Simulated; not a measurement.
# Relaxation around Cs on the Ba site in BaO

Cs on the Ba site in BaO, a crystal with space group Fm3̄m: charge state +1, in a supercell of 54 atoms whose total spin moment was set to 2 μB. The atoms were relaxed with r²SCAN.

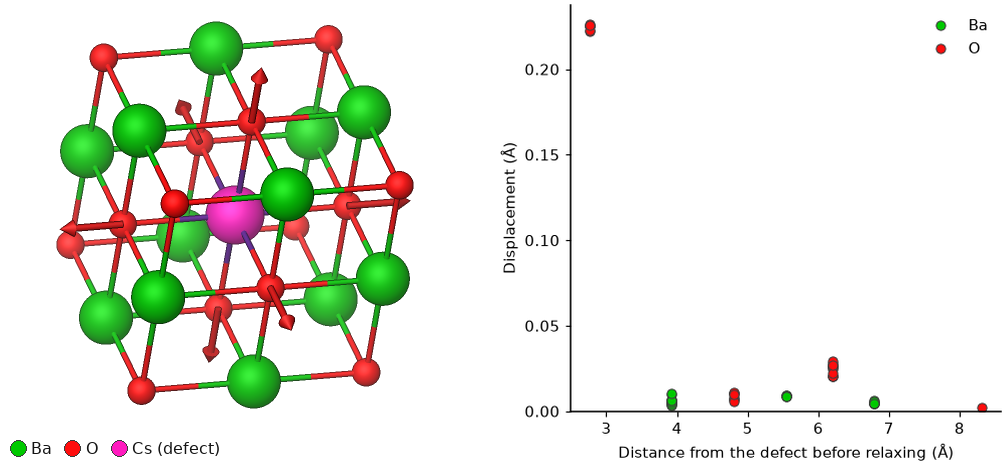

Left: the surroundings of the defect before relaxing, with arrows 7 times as long as the displacements. Right: how far each other atom moves.

The nearest neighbours of the Cs atom are six O. Their distance from it grows from 2.77 to 3.00 Å on average. The largest displacement of another atom is 0.23 Å; beyond 5.9 Å, half the shortest distance between a defect and its periodic image, no atom moves by more than 0.03 Å.

Cost of the run (relaxation of atoms, r2SCAN, spin-polarised, CsBa26O27, 54 atoms, charge +1, k-mesh 1×1×1, cutoff 500 eV): 10 min of wall time on 4 threads of Arm Neoverse V1, shared host.
